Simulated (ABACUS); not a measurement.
# Re: band-structure run

Re (2 atoms in the cell), computed with Kohn-Sham DFT of a periodic cell, r2SCAN, SG15 ONCV 1.2 PBE, no spin polarisation (ABACUS 3.10.1).

The structure derives from an entry of the Crystallography Open Database. It belongs to a series of runs on one base structure; here: bands on the converged density.

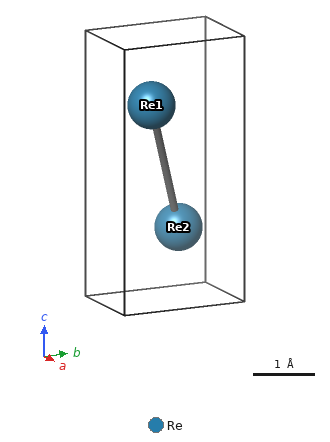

The input geometry (ball-and-stick view of the cell of the calculation, seen slightly off an axis; atoms are numbered from 1 in the order of the input).

Input file
```
INPUT_PARAMETERS
suffix              Re
calculation         nscf
basis_type          lcao
pseudo_dir          ./
orbital_dir         ./
symmetry            -1
dft_functional      MGGA_X_R2SCAN+MGGA_C_R2SCAN
ecutwfc             100.0
pseudo_rcut         10
nspin               1
nbands              25
ks_solver           genelpa
smearing_method     fd
smearing_sigma      0.00367493
scf_thr             1e-07
scf_nmax            100
mixing_type         broyden
mixing_beta         0.7
mixing_tau          1
init_chg            file
out_band            1
```

File STRU
```
ATOMIC_SPECIES
Re 186.2070 Re_ONCV_PBE-1.2.upf

NUMERICAL_ORBITAL
Re_confined-atom_7au_3s2p2d1f.orb

LATTICE_CONSTANT
1.8897261246

LATTICE_VECTORS
2.7608000000 0.0000000000 0.0000000000
-1.3804000000 2.3909229348 0.0000000000
0.0000000000 0.0000000000 4.4582000000

ATOMIC_POSITIONS
Direct

Re
0.0
2
0.6666666667 0.3333333333 0.7500000000 1 1 1
0.3333333333 0.6666666667 0.2500000000 1 1 1
```

File KPT
```
K_POINTS
12
Line
0.00000000 0.00000000 0.00000000 10 // G
0.50000000 0.00000000 0.00000000 10 // M
0.33333333 0.33333333 0.00000000 10 // K
0.00000000 0.00000000 0.00000000 10 // G
0.00000000 0.00000000 0.50000000 10 // A
0.50000000 0.00000000 0.50000000 10 // L
0.33333333 0.33333333 0.50000000 10 // H
0.00000000 0.00000000 0.50000000 1 // A
0.50000000 0.00000000 0.50000000 10 // L
0.50000000 0.00000000 0.00000000 1 // M
0.33333333 0.33333333 0.00000000 10 // K
0.33333333 0.33333333 0.50000000 1 // H
```

Command:
```bash
OMP_NUM_THREADS=1 mpirun -np 4 abacus > log
```

Log
```
ABACUS v3.10.1

               Atomic-orbital Based Ab-initio Computation at UStc

 ------------------------------------------------------------------------------------

 READING GENERAL INFORMATION
                           global_out_dir = OUT.Re/
                           global_in_card = INPUT
                               pseudo_dir = ./
                              orbital_dir = ./
                                    DSIZE = 4
                                    GSIZE = 1

 READING UNITCELL INFORMATION
                                    ntype = 1
                  lattice constant (Bohr) = 1.88973
              lattice constant (Angstrom) = 1

 READING ATOM TYPE 1
                               atom label = Re
                      L=0, number of zeta = 3
                      L=1, number of zeta = 2
                      L=2, number of zeta = 2
                      L=3, number of zeta = 1
             number of atom for this type = 2

                        TOTAL ATOM NUMBER = 2
DIRECT COORDINATES
    atom                   x                   y                   z     mag                  vx                  vy                  vz
taud_Re1            0.6666666667        0.3333333333        0.7500000000  0.0000        0.0000000000        0.0000000000        0.0000000000
taud_Re2            0.3333333333        0.6666666667        0.2500000000  0.0000        0.0000000000        0.0000000000        0.0000000000

                          Volume (Bohr^3) = 198.59
                             Volume (A^3) = 29.4279

 Lattice vectors: (Cartesian coordinate: in unit of a_0)
              +2.7608                  +0                  +0
              -1.3804            +2.39092                  +0
                   +0                  +0             +4.4582
 Reciprocal vectors: (Cartesian coordinate: in unit of 2 pi/a_0)
            +0.362214           +0.209124                  -0
                   -0           +0.418249                  -0
                   +0                  -0           +0.224306
 The esolver type has been set to : ksdft_lcao

                PAO radial cut off (Bohr) = 10

 Read in pseudopotential file is Re_ONCV_PBE-1.2.upf
                     pseudopotential type = NC
          exchange-correlation functional = PBE
                 nonlocal core correction = 0
                        valence electrons = 15
                                     lmax = 3
                           number of zeta = 0
                     number of projectors = 8
                           L of projector = 0
                           L of projector = 0
                           L of projector = 1
                           L of projector = 1
                           L of projector = 2
                           L of projector = 2
                           L of projector = 3
                           L of projector = 3
 XC functional updated to : MGGA_X_R2SCAN+MGGA_C_R2SCAN
          exchange-correlation functional = MGGA_X_R2SCAN+MGGA_C_R2SCAN
     initial pseudo atomic orbital number = 0

 SETUP THE ELECTRONS NUMBER
            electron number of element Re = 15
      total electron number of element Re = 30
            AUTOSET number of electrons:  = 30
                           occupied bands = 15
                                   NLOCAL = 52
                                   NBANDS = 25
                                   NBANDS = 25
                                   NLOCAL = 52

%%%%%%%%%%%%%%%%%%%%%%%%%%%%%%%%%%%%%%%%%%%%%%%%%%%%%%%%%%%%%%%%%%%%%%%%%%%%%%%%%%%%%%%%%%%%%%%%%%%%%%%%%%
 Warning: the number of valence electrons in pseudopotential > 7 for Re: [Xe] 4f14 5d5 6s2
 Pseudopotentials with additional electrons can yield (more) accurate outcomes, but may be less efficient.
 If you're confident that your chosen pseudopotential is appropriate, you can safely ignore this warning.
%%%%%%%%%%%%%%%%%%%%%%%%%%%%%%%%%%%%%%%%%%%%%%%%%%%%%%%%%%%%%%%%%%%%%%%%%%%%%%%%%%%%%%%%%%%%%%%%%%%%%%%%%%

 SETUP THE PLANE WAVE BASIS
 energy cutoff for charge/potential (unit:Ry) = 400
            fft grid for charge/potential = [ 36, 36, 54 ]
                        fft grid division = [ 4, 4, 2 ]
        big fft grid for charge/potential = [ 9, 9, 27 ]
                                     nbxx = 567
                                     nrxx = 18144

 SETUP PLANE WAVES FOR CHARGE/POTENTIAL
                    number of plane waves = 26957
                         number of sticks = 745

 PARALLEL PW FOR CHARGE/POTENTIAL
     PROC   COLUMNS(POT)             PW
        1            186           6738
        2            187           6745
        3            186           6738
        4            186           6736
 --------------- sum -------------------
        4            745          26957
                            number of |g| = 1270
                                  max |g| = 36.181
                                  min |g| = 0

----------- Double Check Mixing Parameters Begin ------------
mixing_type: broyden
mixing_beta: 0.7
mixing_gg0: 1
mixing_gg0_min: 0.1
mixing_ndim: 8
----------- Double Check Mixing Parameters End ------------

 SETUP K-POINTS
                                    nspin = 1
                                   nkstot = 93
K-POINTS DIRECT COORDINATES
 KPOINTS    DIRECT_X    DIRECT_Y    DIRECT_Z  WEIGHT
       1  0.00000000  0.00000000  0.00000000  1.0000
       2  0.05000000  0.00000000  0.00000000  1.0000
       3  0.10000000  0.00000000  0.00000000  1.0000
       4  0.15000000  0.00000000  0.00000000  1.0000
       5  0.20000000  0.00000000  0.00000000  1.0000
       6  0.25000000  0.00000000  0.00000000  1.0000
       7  0.30000000  0.00000000  0.00000000  1.0000
       8  0.35000000  0.00000000  0.00000000  1.0000
       9  0.40000000  0.00000000  0.00000000  1.0000
      10  0.45000000  0.00000000  0.00000000  1.0000
      11  0.50000000  0.00000000  0.00000000  1.0000
      12  0.48333333  0.03333333  0.00000000  1.0000
      13  0.46666667  0.06666667  0.00000000  1.0000
      14  0.45000000  0.10000000  0.00000000  1.0000
      15  0.43333333  0.13333333  0.00000000  1.0000
      16  0.41666666  0.16666666  0.00000000  1.0000
      17  0.40000000  0.20000000  0.00000000  1.0000
      18  0.38333333  0.23333333  0.00000000  1.0000
      19  0.36666666  0.26666666  0.00000000  1.0000
      20  0.35000000  0.30000000  0.00000000  1.0000
      21  0.33333333  0.33333333  0.00000000  1.0000
      22  0.30000000  0.30000000  0.00000000  1.0000
      23  0.26666666  0.26666666  0.00000000  1.0000
      24  0.23333333  0.23333333  0.00000000  1.0000
      25  0.20000000  0.20000000  0.00000000  1.0000
      26  0.16666666  0.16666666  0.00000000  1.0000
      27  0.13333333  0.13333333  0.00000000  1.0000
      28  0.10000000  0.10000000  0.00000000  1.0000
      29  0.06666667  0.06666667  0.00000000  1.0000
      30  0.03333333  0.03333333  0.00000000  1.0000
[... 63 further k points ...]

           k-point number in this process = 93
       minimum distributed K point number = 93

[... K-POINTS CARTESIAN COORDINATES: 93 rows ...]

[... K-POINTS DIRECT COORDINATES: 93 rows ...]

 SETUP PLANE WAVES FOR WAVE FUNCTIONS
     energy cutoff for wavefunc (unit:Ry) = 100
              fft grid for wave functions = [ 36, 36, 54 ]
                    number of plane waves = 4259
                         number of sticks = 223

 PARALLEL PW FOR WAVE FUNCTIONS
     PROC   COLUMNS(POT)             PW
        1             53           1065
        2             58           1064
        3             55           1065
        4             57           1065
 --------------- sum -------------------
        4            223           4259

 SET NONLOCAL PSEUDOPOTENTIAL PROJECTORS
 max number of nonlocal projetors among all species is 8

 -------------------------------------------
 NONSELF-CONSISTENT
 -------------------------------------------

 SETUP SEARCHING RADIUS FOR PROGRAM TO SEARCH ADJACENT ATOMS
                  longest orb rcut (Bohr) = 7
   longest nonlocal projector rcut (Bohr) = 2.68
                     search radius (Bohr) = 19.4
              searching radius is (Bohr)) = 19.4
         searching radius unit is (Bohr)) = 1.89
                         PeriodicBoundary = 1
                        Radius(unit:lat0) = 10.2
                                   glayer = [ 6, 6, 4 ]
                             glayer_minus = [ 5, 5, 3 ]

Find the coordinate range of the input atom(unit:lat0).
                                  min_tau = [ -20.7, -11.2, -12.3 ]
                                  max_tau = [ 22.1, 13.5, 16.7 ]
                                BoxNumber = [ 11, 11, 7 ]

 SETUP EXTENDED REAL SPACE GRID FOR GRID INTEGRATION
                          real space grid = [ 36, 36, 54 ]
                 big cell numbers in grid = [ 9, 9, 27 ]
             meshcell numbers in big cell = [ 4, 4, 2 ]
                        extended fft grid = [ 14, 14, 23 ]
                dimension of extened grid = [ 38, 38, 74 ]
                            UnitCellTotal = 75
              Atom number in sub-FFT-grid = 2
    Local orbitals number in sub-FFT-grid = 52
                                ParaV.nnr = 76726
                                 init_chg = file
 try to read charge from file
 Read in the charge density: OUT.Re//Re-CHARGE-DENSITY.restart
 try to read kinetic energy density from file
 Read in the kinetic energy density: OUT.Re//Re-TAU-DENSITY.restart

 LCAO ALGORITHM --------------- ION=   1  ELEC=   1--------------------------------
[... levels at 93 k points of this process ...]

 Density error is 0.00000000000
----------------------------------------------------------
     Energy           Rydberg                 eV
----------------------------------------------------------
 E_KohnSham     -319.6682754387      -4349.3100158000
 E_KS(sigma->0) -319.6674627446      -4349.2989585297
 E_Harris       -319.6682754387      -4349.3100158000
 E_band         -12.7789819696       -173.8669694254
 E_one_elec     -43.5883906385       -593.0504793335
 E_Hartree      38.8820019476        529.0167761345
 E_xc           -34.2986908164       -466.6576290438
 E_Ewald        -280.6615705432      -3818.5965690166
 E_entropy(-TS) -0.0016253882        -0.0221145406
 E_descf        0.0000000000         0.0000000000
 E_exx          0.0000000000         0.0000000000
 E_Fermi        1.7657464679         24.0242131869
----------------------------------------------------------

 charge density convergence is achieved
 final etot is -4349.3100158 eV
 EFERMI = 24.024213187 eV

 STATE ENERGY(eV) AND OCCUPATIONS    NSPIN == 1
 1/93 kpoint (Cartesian) = 0.0000 0.0000 0.0000 (845 pws)
       1       -58.3927      0.0215054
       2       -58.2579      0.0215054
       3       -19.8825      0.0215054
       4       -18.7549      0.0215054
       5       -18.7549      0.0215054
       6       -18.5692      0.0215054
       7       -18.5692      0.0215054
       8       -18.5472      0.0215054
       9        13.4723      0.0215054
      10        16.9712      0.0215054
      11        22.3942      0.0215054
      12        22.4108      0.0215054
      13        22.4108      0.0215054
      14        23.2884      0.0215054
      15        23.2884      0.0215054
      16        24.2544    0.000213095
      17        24.2544    0.000213095
      18        24.4186    8.07425e-06
      19        27.5965    2.01340e-33
      20        27.5965    2.01340e-33
      21        34.4522        0.00000
      22        38.0333        0.00000
      23        40.1046        0.00000
      24        41.7121        0.00000
      25        47.1364        0.00000

 2/93 kpoint (Cartesian) = 0.018111 0.010456 0.0000 (840 pws)
       1       -58.3900      0.0215054
       2       -58.2567      0.0215054
       3       -19.8724      0.0215054
       4       -18.7790      0.0215054
       5       -18.7626      0.0215054
       6       -18.5944      0.0215054
       7       -18.5726      0.0215054
       8       -18.5515      0.0215054
       9        13.5819      0.0215054
      10        17.0739      0.0215054
      11        22.0475      0.0215054
      12        22.5068      0.0215054
      13        22.7142      0.0215054
      14        23.2033      0.0215054
      15        23.3763      0.0215053
      16        23.9521      0.0173934
      17        24.1697     0.00111207
      18        24.2445    0.000259511
      19        27.6559    6.14188e-34
      20        28.0752    1.39920e-37
      21        34.4536        0.00000
      22        38.2794        0.00000
      23        40.2543        0.00000
      24        41.8987        0.00000
      25        46.4255        0.00000

 3/93 kpoint (Cartesian) = 0.036221 0.020912 0.0000 (836 pws)
       1       -58.3821      0.0215054
       2       -58.2531      0.0215054
       3       -19.8421      0.0215054
       4       -18.8491      0.0215054
       5       -18.7849      0.0215054
       6       -18.6670      0.0215054
       7       -18.5830      0.0215054
       8       -18.5642      0.0215054
       9        13.9029      0.0215054
      10        17.3666      0.0215054
      11        21.6326      0.0215054
      12        22.7931      0.0215054
      13        22.9100      0.0215054
      14        23.0953      0.0215054
      15        23.1002      0.0215054
      16        23.6414      0.0214952
      17        23.9422      0.0180110
      18        24.0776     0.00550176
      19        27.8086    2.89346e-35
      20        29.1182    1.22196e-46
      21        34.4305        0.00000
      22        38.9797        0.00000
      23        40.6817        0.00000
      24        42.4618        0.00000
      25        44.8107        0.00000

 4/93 kpoint (Cartesian) = 0.054332 0.031369 0.0000 (836 pws)
       1       -58.3696      0.0215054
       2       -58.2477      0.0215054
       3       -19.7930      0.0215054
       4       -18.9580      0.0215054
       5       -18.8188      0.0215054
       6       -18.7781      0.0215054
       7       -18.5999      0.0215054
       8       -18.5857      0.0215054
       9        14.4109      0.0215054
      10        17.7954      0.0215054
      11        21.2031      0.0215054
      12        22.1519      0.0215054
      13        22.6176      0.0215054
      14        23.2637      0.0215054
      15        23.4752      0.0215050
      16        23.6290      0.0214974
      17        23.8459      0.0209142
      18        24.0815     0.00518973
      19        28.0028    5.95719e-37
      20        30.3535    2.27623e-57
      21        34.3315        0.00000
      22        39.9774        0.00000
      23        41.1874        0.00000
      24        43.3600        0.00000
      25        43.4682        0.00000

 5/93 kpoint (Cartesian) = 0.072443 0.041825 0.0000 (828 pws)
       1       -58.3535      0.0215054
       2       -58.2412      0.0215054
       3       -19.7279      0.0215054
       4       -19.0949      0.0215054
       5       -18.9148      0.0215054
       6       -18.8605      0.0215054
       7       -18.6220      0.0215054
       8       -18.6160      0.0215054
       9        15.0619      0.0215054
      10        18.2358      0.0215054
      11        20.8729      0.0215054
      12        21.2521      0.0215054
      13        22.3097      0.0215054
      14        23.2835      0.0215054
      15        23.5765      0.0215026
      16        23.9055      0.0196737
      17        23.9944      0.0138667
      18        24.6804    4.29861e-08
      19        28.1940    1.30097e-38
      20        31.6476    1.30873e-68
      21        34.1343        0.00000
      22        40.5961        0.00000
      23        40.9963        0.00000
      24        43.2976        0.00000
      25        43.3310        0.00000

 6/93 kpoint (Cartesian) = 0.090553 0.052281 0.0000 (823 pws)
       1       -58.3351      0.0215054
       2       -58.2346      0.0215054
       3       -19.6500      0.0215054
       4       -19.2460      0.0215054
       5       -19.0621      0.0215054
       6       -18.9055      0.0215054
       7       -18.6550      0.0215054
       8       -18.6473      0.0215054
       9        15.7905      0.0215054
      10        18.4737      0.0215054
      11        20.4447      0.0215054
      12        20.7972      0.0215054
      13        22.1420      0.0215054
      14        22.9453      0.0215054
      15        23.3021      0.0215054
      16        24.6618    6.22759e-08
      17        24.6949    3.21150e-08
      18        25.4083    2.04399e-14
      19        28.3569    5.00744e-40
      20        32.9331    8.92745e-80
      21        33.8699    6.52068e-88
      22        39.6414        0.00000
      23        40.1553        0.00000
      24        41.9234        0.00000
      25        44.0303        0.00000

[... levels at 87 further k points ...]

 --------------------------------------------
 !FINAL_ETOT_IS -4349.310015800018 eV
 --------------------------------------------

 Output bands in file: OUT.Re/BANDS_1.dat
```

Standard output
```
ABACUS v3.10.1

               Atomic-orbital Based Ab-initio Computation at UStc

 dft_functional readin is: MGGA_X_R2SCAN+MGGA_C_R2SCAN
 dft_functional in pseudopot file is: PBE
 Please make sure this is what you need

%%%%%%%%%%%%%%%%%%%%%%%%%%%%%%%%%%%%%%%%%%%%%%%%%%%%%%%%%%%%%%%%%%%%%%%%%%%%%%%%%%%%%%%%%%%%%%%%%%%%%%%%%
 Warning: the number of valence electrons in pseudopotential > 7 for Re: [Xe] 4f14 5d5 6s2
 Pseudopotentials with additional electrons can yield (more) accurate outcomes, but may be less efficient.
 If you're confident that your chosen pseudopotential is appropriate, you can safely ignore this warning.
%%%%%%%%%%%%%%%%%%%%%%%%%%%%%%%%%%%%%%%%%%%%%%%%%%%%%%%%%%%%%%%%%%%%%%%%%%%%%%%%%%%%%%%%%%%%%%%%%%%%%%%%%

 UNIFORM GRID DIM        : 36 * 36 * 54
 UNIFORM GRID DIM(BIG)   : 9 * 9 * 27
func,idMGGA_X_R2SCAN 497
func,idMGGA_C_R2SCAN 498
 ---------------------------------------------------------
 ---------------------------------------------------------
 SPIN    KPOINTS         PROCESSORS  THREADS     NBASE
 1       93              4           4           52
 ---------------------------------------------------------
 Use Systematically Improvable Atomic bases
 ---------------------------------------------------------
 ELEMENT ORBITALS        NBASE       NATOM       XC
 Re      3s2p2d1f-7au    26          2
 ---------------------------------------------------------
 Initial plane wave basis and FFT box
 ---------------------------------------------------------
 -------------------------------------------
 NONSELF-CONSISTENT :
 -------------------------------------------
 START CHARGE      : file
 ITER       ETOT/eV          EDIFF/eV         DRHO         DKIN     TIME/s
 GE1     -4.34931002e+03   0.00000000e+00   0.0000e+00   0.0000e+00   0.80
```

Summary

```json
{"quantity": "outcome", "value": "converged"}
{"quantity": "space group (tolerance 0.01 Å)", "value": "P6₃/mmc (194)"}
{"quantity": "electrons treated", "value": "30"}
{"quantity": "Fermi energy of the self-consistent step", "value": "23.933 eV"}
{"quantity": "hardware", "value": "4 threads of AMD EPYC (Zen 5), 16 GiB of memory available, shared host"}
{"quantity": "wall time", "value": "1.1 s (CPU time 4.2 s)"}
{"quantity": "peak memory", "value": "0.4 GiB"}
```

Notes

Points of doubt noted for this run: home made orbitals. Spin–orbit coupling is left out, which matters for Re.
